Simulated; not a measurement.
# Relaxation around a B interstitial in SnO₂

A B interstitial in SnO₂, a crystal with space group P4₂/mnm: charge state −1, in a supercell of 73 atoms. The atoms were relaxed with r²SCAN.

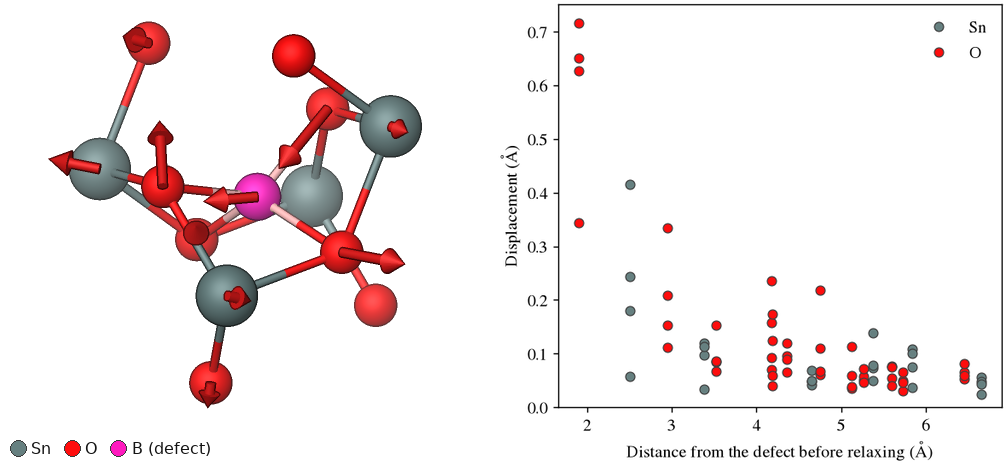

Left: the surroundings of the defect before relaxing, with arrows 2 times as long as the displacements. Right: how far each other atom moves.

The nearest neighbours of the B atom are four O. Some of them move toward it and others away: O from 1.90 Å to 1.46–2.75 Å. Three Sn from farther out come as near as that, 2.26–2.82 Å away. B itself leaves the site's centre by 0.44 Å. The largest displacement of another atom is 0.72 Å; beyond 4.8 Å, half the shortest distance between a defect and its periodic image, no atom moves by more than 0.14 Å.

Run time: 7.8 min on 4 threads of Arm Neoverse V1, shared host (relaxation of atoms, r2SCAN, Sn24BO48, 73 atoms, charge -1, k-mesh 1×1×1, cutoff 500 eV).
